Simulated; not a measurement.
# Collinear magnetic orders of hypothetical LiCoI3, part 2 of 2

Does hypothetical LiCoI3 prefer parallel or opposed moments?

Plane-wave spin-polarised DFT; first run at LDA with U = 3.5 eV on Co d; each input names its own settings.

So far: Starting point; A first, coarse relaxation; Relaxing the structure.

In doubt: couplings from runs with rigid moments are approximate, which bears on exchange couplings and what follows from them.

## 4. Start 1: ferro +

Level of this step: LDA with U = 3.5 eV on Co d; plane-wave spin-polarised DFT, collinear, default PAW files, self-consistent single point.

The density is converged from the given moments; the state reached depends on that start.

All moments start parallel, the simplest order.

input.yaml

```yaml
crystal:
  lattice:
    - [5.28030311, 0.0, 0.0]
    - [0.0, 5.28030311, 0.0]
    - [0.0, 0.0, 5.27911803]
  atoms:
    - { symbol: Li, position: [0.5, 0.5, 0.5] }
    - { symbol: Co, position: [0.0, 0.0, 0.0], spin: 3.0 }
    - { symbol: I, position: [0.0, 0.0, 0.5] }
    - { symbol: I, position: [0.0, 0.5, 0.0] }
    - { symbol: I, position: [0.5, 0.0, 0.0] }
magnetization:
  spin_polarized: true
kpoints:
  mp_grid: { grid: [6, 6, 6] }
hamiltonian:
  xc: lda
  hubbard: { sites: [{ species: Co, l: d, u_eff: 3.5 }] }
scf:
  occupations: { method: fermi_dirac, width: 0.05 }
checkpoint:
  write: ground.run
  compress: false
  write_wavefunctions: false
  write_every: 100000
```

The run is started by

```console
dft run input.yaml --threads 2 --pin off --max-ram 5120MiB --backend cpu --events-out ev --progress --plain --runs-dir out
```

Numbers of over 12 decimals in the logs are rounded to 6 here.

Output:

```text
[...]
Crystal: 5 atoms, lattice volume = 147.190 Å³
Basis set: ecut = 420 eV, 2897 PW (Γ)
Bands: 45, of which v1, the nominal top of the filled ones, is band 36 counted from 1 (35 counted from 0)
Symmetry: 16 space group operations
[...]
k-points: 40 of 216
[...]
Starting moments: Σ|m| = 3 μB on 1 of 5 sites
[...]
SCF iter   1: F=—  HF=-27341.042819 eV  |F-HF|=—  |Δ(HF+E_count)|=         —  Δρ=2.31e-1 (↑3.55e-2 ↓2.31e-1)  dr2=9.33e1  dr2_m=1.34e1  M=0.478 μB ∫|m|=0.523 μB  β_m=0.30  ethr=3.10e-3  ⟨swp⟩=8.6  Hψ=16736  notcnv=0  defer=21
[...]
SCF iter  16: F=—  HF=-27331.261593 eV  |F-HF|=—  |Δ(HF+E_count)|=   7.71e-3  Δρ=4.25e-3 (↑4.25e-3 ↓2.69e-3)  dr2=3.31e-3  dr2_m=1.62e-2  M=1.270 μB ∫|m|=1.784 μB  β_m=0.30  ethr=2.48e-6  ⟨swp⟩=2.0  Hψ=5543  notcnv=0  defer=199
[...]
spin-set hold released at iteration 16 (site moments' squared step at or under half its running peak, from the soft ceiling on): the magnetisation degrees of freedom join the quasi-Newton model from the next iteration; the mixer history was flushed
SCF iter  17: F=—  HF=-27331.265402 eV  |F-HF|=—  |Δ(HF+E_count)|=   3.81e-3  Δρ=2.70e-3 (↑2.70e-3 ↓2.63e-3)  dr2=2.42e-4  dr2_m=9.59e-3  M=1.261 μB ∫|m|=1.782 μB  β_m=0.65  ethr=2.48e-6  ⟨swp⟩=2.0  Hψ=5211  notcnv=0  defer=199
[...]
SCF iter  23: F=-27331.270234 eV  HF=-27331.270234 eV  |F-HF|=2.60e-8  |Δ(HF+E_count)|=   1.19e-7  Δρ=3.54e-6 (↑2.42e-6 ↓3.54e-6)  dr2=7.12e-8  dr2_m=4.51e-9  M=1.234 μB ∫|m|=1.776 μB  ethr=1.41e-10  ⟨swp⟩=2.0  Hψ=9336  notcnv=0
SCF 1 converged in 23 iterations: F = -27331.270234 eV  dr2 = 7.12e-8
[...]
Symmetry: 1 space group operations
k-points: 112 of 216 (time reversal used)
SCF iter   1: F=—  HF=-27341.022458 eV  |F-HF|=—  |Δ(HF+E_count)|=         —  Δρ=2.34e-1 (↑3.19e-2 ↓2.34e-1)  dr2=9.33e1  dr2_m=1.44e1  M=0.434 μB ∫|m|=0.452 μB  β_m=0.30  ethr=3.10e-3  ⟨swp⟩=8.7  Hψ=47070  notcnv=0  defer=73
[...]
SCF iter  20: F=-27331.270234 eV  HF=-27331.270234 eV  |F-HF|=3.77e-9  |Δ(HF+E_count)|=   9.16e-8  Δρ=1.24e-6 (↑1.24e-6 ↓9.04e-7)  dr2=4.73e-9  dr2_m=4.12e-11  M=1.234 μB ∫|m|=1.776 μB  ethr=4.24e-11  ⟨swp⟩=1.0  Hψ=30337  notcnv=0
SCF 2 converged in 20 iterations: F = -27331.270234 eV  dr2 = 4.73e-9
an SCF from ferromagnetic starting moments (0.00, 3.00, 0.00, 0.00, 0.00 Bohr magnetons, atom by atom) closed no lower than the state that the run had reached (-0.00 meV in free energy), which stands; the SCF set out from the atoms and, under a Hubbard term, can stand on another filling of the shells than the run's state, so that by this SCF it is not known whether that order lies lower
Symmetry: 8 space group operations
k-points: 44 of 216
[...]
SCF iter   4: F=-27331.270234 eV  HF=-27331.270234 eV  |F-HF|=3.58e-8  |Δ(HF+E_count)|=   1.57e-6  Δρ=3.76e-6 (↑3.76e-6 ↓2.79e-6)  dr2=4.31e-8  dr2_m=7.85e-10  M=1.234 μB ∫|m|=1.776 μB  ethr=1.41e-10  ⟨swp⟩=2.1  Hψ=9410  notcnv=0
SCF 3 converged in 4 iterations: F = -27331.270234 eV  dr2 = 4.31e-8
an SCF along what the orbitals of the run's state read of its open shells (or to have them read: on a GPU, or by another smearing), with 8 of the crystal's symmetry operations given up (44 k-points in place of 40), reached no lower state that the run goes on to. This is no proof of a minimum
SCF converged after 23 iterations
Magnetization: 1.2342 μB (36.1171 up, 34.8829 down)
Absolute magnetization: 1.7781 μB (∫|ρ↑−ρ↓|, with the PAW one-centre terms)
[...]
Per-site moments (μB) at R_I (Å): [(-0.0018156, 1.539994), (1.475322, 1.088818), (-0.056369, 1.088818), (-0.056395, 1.089063), (-0.056395, 1.089063)]
Free energy (F): -27331.270234 eV
[...]
Internal energy: -27331.247696 eV  (E = F + TS)
E sigma→0 (E₀):  -27331.258965 eV
Entropy (-TS):   -0.022538 eV (-4.508 meV/atom)
Fermi energy:    6.260834 eV
[...]
Occupation matrices written to <dir>
```

Wall time 3.5 min (2 threads of Arm Neoverse V2, shared host); peak memory 1.5 GiB; 6.8 min of CPU time.

In the SCF lines HF is the Harris–Foulkes energy and dr2 the Hartree energy of the density residual, in eV; the loop may stop once dr2 is under the threshold and the program's other checks hold. Hψ counts applications of the Hamiltonian.

Site moment by atom:

```
atom  site moment (μB)
 Li1              0.00
 Co2              1.48
  I3             -0.06
  I4             -0.06
  I5             -0.06
```

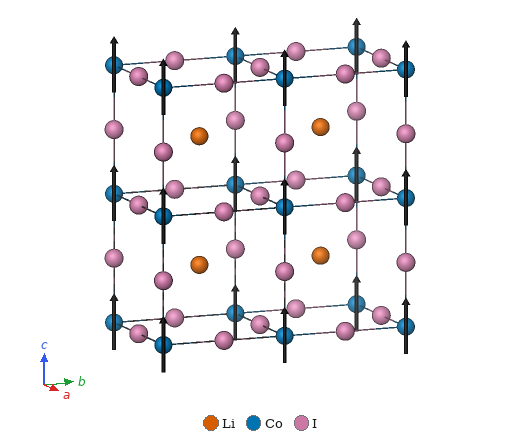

Site moment as arrows, the longest 1.48 μB. Up and down stand for the sign. Arrows give size and sign along the axis of quantisation, drawn up and down the page. 1×2×2 cells are drawn. Some periodic images of atoms are drawn too.

The run ends ferromagnetic, with moments up to 1.48 μB.

## 5. Order 2, typed as antiferro q=(0,0,1/2) +−

Wavevectors q are in fractions of the reciprocal vectors of the first cell as typed.

Now an order with opposed moments, at the same cutoff and smearing.

The shells start from the occupation matrices of the lowest run so far, in the hope that the orders share one orbital state.

The cell is doubled to 10 atoms to hold this order.

input.yaml

```yaml
crystal:
  lattice:
    - [5.28030311, 0.0, 0.0]
    - [0.0, 5.28030311, 0.0]
    - [0.0, 0.0, 10.55823606]
  atoms:
    - { symbol: Li, position: [0.5, 0.5, 0.25] }
    - { symbol: Li, position: [0.5, 0.5, 0.75] }
    - { symbol: Co, position: [0.0, 0.0, 0.0], spin: 3.0 }
    - { symbol: Co, position: [0.0, 0.0, 0.5], spin: -3.0 }
    - { symbol: I, position: [0.0, 0.0, 0.25] }
    - { symbol: I, position: [0.0, 0.0, 0.75] }
    - { symbol: I, position: [0.0, 0.5, 0.0] }
    - { symbol: I, position: [0.0, 0.5, 0.5] }
    - { symbol: I, position: [0.5, 0.0, 0.0] }
    - { symbol: I, position: [0.5, 0.0, 0.5] }
magnetization:
  spin_polarized: true
kpoints:
  mp_grid: { grid: [6, 6, 3] }
hamiltonian:
  xc: lda
  hubbard:
    occupation_matrices:
      a1_more:
        matrix:
          - [0.8773, 0.0, 0.0, 0.0, 0.0]
          - [0.0, 0.9858, 0.0, 0.0, 0.0]
          - [0.0, 0.0, 0.9858, 0.0, 0.0]
          - [0.0, 0.0, 0.0, 0.8774, 0.0]
          - [0.0, 0.0, 0.0, 0.0, 0.9858]
      a1_less:
        matrix:
          - [0.1468, 0.0, 0.0, 0.0, 0.0]
          - [0.0, 0.9777, 0.0, 0.0, 0.0]
          - [0.0, 0.0, 0.9777, 0.0, 0.0]
          - [0.0, 0.0, 0.0, 0.1466, 0.0]
          - [0.0, 0.0, 0.0, 0.0, 0.9777]
    sites:
      - { site: 2, l: d, u_eff: 3.5, starting_ns: [{ spin: up, occupation_matrix: a1_more }, { spin: down, occupation_matrix: a1_less }] }
      - { site: 3, l: d, u_eff: 3.5, starting_ns: [{ spin: up, occupation_matrix: a1_less }, { spin: down, occupation_matrix: a1_more }] }
scf:
  occupations: { method: fermi_dirac, width: 0.05 }
  lower_state_search: "off"
checkpoint:
  write: ground.run
  compress: false
  write_wavefunctions: false
  write_every: 100000
```

Output:

```text
[...]
Crystal: 10 atoms, lattice volume = 294.381 Å³
Basis set: ecut = 420 eV, 5771 PW (Γ)
Bands: 89, of which v1, the nominal top of the filled ones, is band 71 counted from 1 (70 counted from 0)
Symmetry: 16 space group operations
[...]
k-points: 20 of 108
[...]
Starting moments: Σ|m| = 6 μB on 2 of 10 sites
Starting magnetic order: antiferromagnet; a translation exchanges its spin sublattices: spin-degenerate at every k-point
[...]
SCF iter   1: F=—  HF=-54683.345675 eV  |F-HF|=—  |Δ(HF+E_count)|=         —  Δρ=1.63e-1 (↑1.63e-1 ↓1.63e-1)  dr2=1.81e2  dr2_m=2.60e1  M=0.000 μB ∫|m|=0.857 μB  β_m=0.30  ethr=3.10e-3  ⟨swp⟩=7.7  Hψ=7898  notcnv=0  defer=57
[...]
SCF iter   9: F=—  HF=-54662.304152 eV  |F-HF|=—  |Δ(HF+E_count)|=   2.27e-3  Δρ=7.01e-4 (↑7.01e-4 ↓7.01e-4)  dr2=2.39e-3  dr2_m=5.67e-4  M=0.000 μB ∫|m|=3.308 μB  β_m=0.30  ethr=2.84e-6  ⟨swp⟩=2.0  Hψ=2947  notcnv=0  defer=222
[...]
spin-set hold released at iteration 9 (site moments contracting): the magnetisation degrees of freedom join the quasi-Newton model from the next iteration; the mixer history was flushed
SCF iter  10: F=—  HF=-54662.305247 eV  |F-HF|=—  |Δ(HF+E_count)|=   1.09e-3  Δρ=6.43e-4 (↑6.43e-4 ↓6.43e-4)  dr2=1.86e-3  dr2_m=5.71e-4  M=0.000 μB ∫|m|=3.304 μB  β_m=0.65  ethr=1.68e-6  ⟨swp⟩=2.0  Hψ=3016  notcnv=0  defer=222
[...]
SCF iter  18: F=-54662.307457 eV  HF=-54662.307457 eV  |F-HF|=1.04e-8  |Δ(HF+E_count)|=   8.27e-8  Δρ=1.51e-6 (↑1.51e-6 ↓1.51e-6)  dr2=2.04e-8  dr2_m=1.13e-9  M=0.000 μB ∫|m|=3.291 μB  ethr=7.04e-11  ⟨swp⟩=2.0  Hψ=4010  notcnv=0
SCF 1 converged in 18 iterations: F = -54662.307457 eV  dr2 = 2.04e-8
[...]
SCF converged after 18 iterations
Magnetization: 0.0000 μB (71.0000 up, 71.0000 down)
Absolute magnetization: 3.2926 μB (∫|ρ↑−ρ↓|, with the PAW one-centre terms)
[...]
Per-site moments (μB) at R_I (Å): [(-1.4554966767271155e-17, 1.539994), (1.5260183038305146e-17, 1.539994), (1.429800, 1.088818), (-1.429800, 1.088818), (-3.0395645663252703e-17, 1.088818), (3.1918014373050075e-16, 1.088818), (-0.033257, 1.089063), (0.033257, 1.089063), (-0.033257, 1.089063), (0.033257, 1.089063)]
Free energy (F): -54662.307457 eV
[...]
Internal energy: -54662.271898 eV  (E = F + TS)
E sigma→0 (E₀):  -54662.289678 eV
Entropy (-TS):   -0.035559 eV (-3.556 meV/atom)
Fermi energy:    6.307132 eV
[...]
--- Specified on-site occupations, and those of the state reported ---
  electrons in the specified blocks: 15.8772 specified, 15.8947 found
  site 2 (l=d) ↓: largest change of an orbital's occupation 0.0241; electrons 3.2265 specified, 3.2502 found; spectral distance 0.0244
  site 3 (l=d) ↑: largest change of an orbital's occupation 0.0241; electrons 3.2265 specified, 3.2502 found; spectral distance 0.0244
[...]
Occupation matrices written to <dir>
```

Run time: 23 s. Hardware: 2 threads; peak memory 1.2 GiB; 45 s of CPU time.

Site moment by atom:

```
atom  site moment (μB)
 Li1              0.00
 Li2              0.00
 Co3              1.43
 Co4             -1.43
  I5              0.00
  I6              0.00
  I7             -0.03
  I8              0.03
  I9             -0.03
 I10              0.03
```

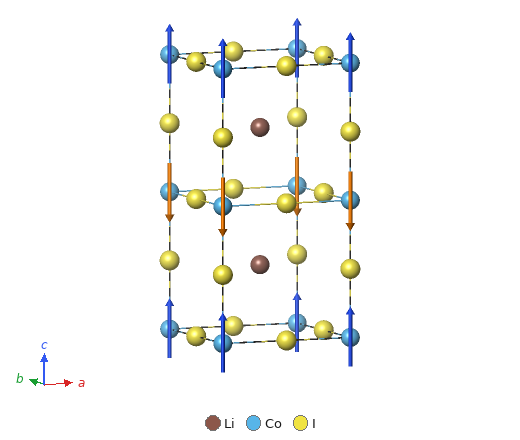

Site moment as arrows, the longest 1.43 μB. Up and down stand for the sign. Arrows give size and sign along the axis of quantisation, drawn up and down the page. The two directions have two colours. Some periodic images of atoms are drawn too.

The run ends antiferromagnetic, with moments up to 1.43 μB, 23.3 meV an atom above the first run in free energy.

## 6. Start 3: antiferro q=(1/2,1/2,1/2) +−

The density is converged from the given moments; the state reached depends on that start.

The shells start from the occupation matrices of the lowest run so far, in the hope that the orders share one orbital state.

This order needs a doubled cell of 10 atoms.

This run holds the same structure in another cell (a 5.280 → 10.561 Å, b 5.280 → 7.467 Å, c 10.558 → 7.467 Å, α 90.0 → 60.0°, β 90.0 → 45.0°, γ 90.0 → 45.0°).

input.yaml, the sections that differ from step 5:

```yaml
crystal:
  lattice:
    - [10.56060622, 0.0, 0.0]
    - [5.28030311, 5.28030311, 0.0]
    - [5.28030311, 0.0, 5.27911803]
  atoms:
    - { symbol: Li, position: [0.75, 0.5, 0.5] }
    - { symbol: Li, position: [0.25, 0.5, 0.5] }
    - { symbol: Co, position: [0.0, 0.0, 0.0], spin: 3.0 }
    - { symbol: Co, position: [0.5, 0.0, 0.0], spin: -3.0 }
    - { symbol: I, position: [0.75, 0.0, 0.5] }
    - { symbol: I, position: [0.25, 0.0, 0.5] }
    - { symbol: I, position: [0.75, 0.5, 0.0] }
    - { symbol: I, position: [0.25, 0.5, 0.0] }
    - { symbol: I, position: [0.25, 0.0, 0.0] }
    - { symbol: I, position: [0.75, 0.0, 0.0] }
kpoints:
  mp_grid: { grid: [3, 6, 6] }
# magnetization, hamiltonian, scf, checkpoint: as in step 5
```

Output:

```text
[...]
Crystal: 10 atoms, lattice volume = 294.381 Å³
Basis set: ecut = 420 eV, 5769 PW (Γ)
Bands: 89, of which v1, the nominal top of the filled ones, is band 71 counted from 1 (70 counted from 0)
Symmetry: 16 space group operations
[...]
k-points: 20 of 108
[...]
Starting moments: Σ|m| = 6 μB on 2 of 10 sites
[...]
Free energy (F): -54661.940035 eV
[...]
Internal energy: -54661.874554 eV  (E = F + TS)
E sigma→0 (E₀):  -54661.907294 eV
Entropy (-TS):   -0.065481 eV (-6.548 meV/atom)
Fermi energy:    6.300150 eV
[...]
--- Specified on-site occupations, and those of the state reported ---
  electrons in the specified blocks: 15.8772 specified, 15.9540 found
[...]
Occupation matrices written to <dir>
[key lines of the parts left out:]
SCF converged after 26 iterations
Magnetization: 0.0000 μB (71.0000 up, 71.0000 down)
```

Run time: 36 s. Hardware: 2 threads; peak memory 1.2 GiB.

Site moment by atom:

```
atom  site moment (μB)
 Li1              0.00
 Li2              0.00
 Co3              1.41
 Co4             -1.41
  I5              0.00
  I6              0.00
  I7              0.00
  I8              0.00
  I9              0.00
 I10              0.00
```

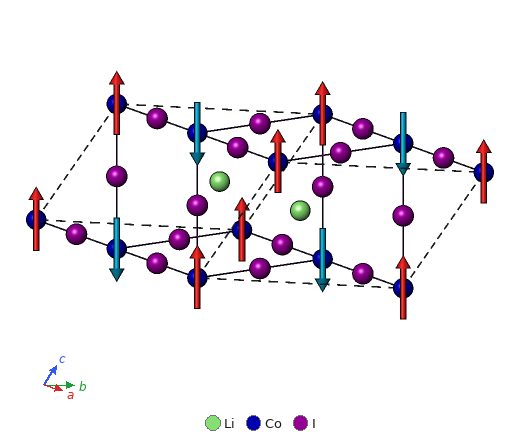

Site moment as arrows, the longest 1.41 μB. Up and down stand for the sign. Arrows give size and sign along the axis of quantisation, drawn up and down the page. The two directions have two colours. Some periodic images of atoms are drawn too.

The run ends antiferromagnetic, with moments up to 1.41 μB, 60.0 meV an atom above the first run in free energy.

## 7. Order 4, typed as antiferro q=(0,1/2,1/2) +−

The shells start from the occupation matrices of the lowest run so far, in the hope that the orders share one orbital state.

This order needs a doubled cell of 10 atoms.

This run holds the same structure in another cell (a 10.561 → 5.280 Å, b 7.467 → 10.561 Å, α 60.0 → 45.0°, β 45.0 → 90.0°, γ 45.0 → 90.0°).

input.yaml, the sections that differ from step 6:

```yaml
crystal:
  lattice:
    - [5.28030311, 0.0, 0.0]
    - [0.0, 10.56060622, 0.0]
    - [0.0, 5.28030311, 5.27911803]
  atoms:
    - { symbol: Li, position: [0.5, 0.0, 0.5] }
    - { symbol: Li, position: [0.5, 0.5, 0.5] }
    - { symbol: Co, position: [0.0, 0.0, 0.0], spin: 3.0 }
    - { symbol: Co, position: [0.0, 0.5, 0.0], spin: -3.0 }
    - { symbol: I, position: [0.0, 0.75, 0.5] }
    - { symbol: I, position: [0.0, 0.25, 0.5] }
    - { symbol: I, position: [0.0, 0.25, 0.0] }
    - { symbol: I, position: [0.0, 0.75, 0.0] }
    - { symbol: I, position: [0.5, 0.0, 0.0] }
    - { symbol: I, position: [0.5, 0.5, 0.0] }
kpoints:
  mp_grid: { grid: [6, 3, 6] }
# magnetization, hamiltonian, scf, checkpoint: as in step 6
```

Output:

```text
[...]
Crystal: 10 atoms, lattice volume = 294.381 Å³
Basis set: ecut = 420 eV, 5761 PW (Γ)
Bands: 89, of which v1, the nominal top of the filled ones, is band 71 counted from 1 (70 counted from 0)
Symmetry: 8 space group operations
[...]
k-points: 32 of 108
[...]
Starting moments: Σ|m| = 6 μB on 2 of 10 sites
[...]
Free energy (F): -54662.138953 eV
[...]
Internal energy: -54662.090600 eV  (E = F + TS)
E sigma→0 (E₀):  -54662.114777 eV
Entropy (-TS):   -0.048352 eV (-4.835 meV/atom)
Fermi energy:    6.283589 eV
[...]
--- Specified on-site occupations, and those of the state reported ---
  electrons in the specified blocks: 15.8772 specified, 15.9216 found
[...]
Occupation matrices written to <dir>
[key lines of the parts left out:]
SCF converged after 17 iterations
Magnetization: 0.0000 μB (71.0000 up, 71.0000 down)
```

It took 41 s on 2 threads; peak memory 1.5 GiB.

The run ends antiferromagnetic, with moments up to 1.42 μB, 40.2 meV an atom above the first run in free energy.

## 8. The states side by side

Lowest of the starts tried; no proof of the ground state. Ranking, by row:

```
                 typed order        final state  order kept  energy over the lowest (meV an atom)  energy (meV a magnetic atom)  largest moment (μB)  net moment (μB a cell)  atoms
                     ferro +      ferromagnetic         yes                                     0                             0                1.475                   1.234      5
    antiferro q=(0,0,1/2) +-  antiferromagnetic         yes                                  23.3                         116.5                 1.43                       0     10
  antiferro q=(0,1/2,1/2) +-  antiferromagnetic         yes                                 40.15                         200.8                1.418                       0     10
antiferro q=(1/2,1/2,1/2) +-  antiferromagnetic         yes                                 60.04                         300.2                1.411                       0     10
```

## 9. Against a Heisenberg model

Couplings from a run on the lowest state (rigid moments), for some of the shells:

```
 pair  distance (Å)  mean J (meV)  range within the shell (meV)
Co–Co          5.28          15.8                        0.0068
Co–Co          7.47          1.08                             0
Co–Co          9.15        0.0163                             0
```

With E = −Σ J e·e over ordered pairs, summed pair by pair out to 10.56 Å, the orders cost (meV a magnetic atom):

```
                 typed order  self-consistent  from the couplings
                     ferro +              0.0                 0.0
    antiferro q=(0,0,1/2) +-            116.5                80.8
  antiferro q=(0,1/2,1/2) +-            200.8               143.8
antiferro q=(1/2,1/2,1/2) +-            300.2               190.0
```

## 10. Summary of results

| Property | Result |
| --- | --- |
| lowest state found | ferromagnetic (typed ferro +) |
| largest site moment in that state | 1.48 μB |
| net moment a cell in that state | 1.23 μB |
| next state | antiferromagnetic, 117 meV a magnetic atom higher |

What this shows: Of the runs that finished, the ferromagnetic state from the start «ferro +» lies lowest, with moments up to 1.48 μB, 117 meV a magnetic atom below the next, an antiferromagnetic state. The moments on Co change by no more than 5 % between the orders, so they keep their size. The couplings rank the orders as the self-consistent runs do; the largest miss is 110 meV, on an order at 300 meV. Over both relaxations the volume changed by +84.9 %. The shortest Co–Co distance went from 4.14 to 5.28 Å.

What this leaves open: Only free energies at a smearing of 0.05 eV are compared; with states at the Fermi level the differences shift at zero width. Only the starts of this study were tried, which is no proof of the ground state: further patterns and wavevectors are not in the ranking. This state has no gap, for one spin at least. Whether the real crystal is a metal was not checked: correlation or a distortion that this level or cell lacks can open a gap in such compounds, and a U can create order in a metal. The compound is invented; its stability against other structures was not tested.

[Logs and program files are shortened in this print: banners, set-up blocks, solver, clock and traceback lines can be left out without a mark of their own.]

[Logs are printed without paths, hosts, clocks, repeated set-up lines and the standing remarks that a program may print on its own settings, such as how far it seeks lower states.]

[Hosts, paths, dates, database ids (printed as entryN), source tags and the programs' standing remarks are cut or masked in the printed files.]

[Where a cell is said to come from a database of computed structures, the database is the Materials Project.]
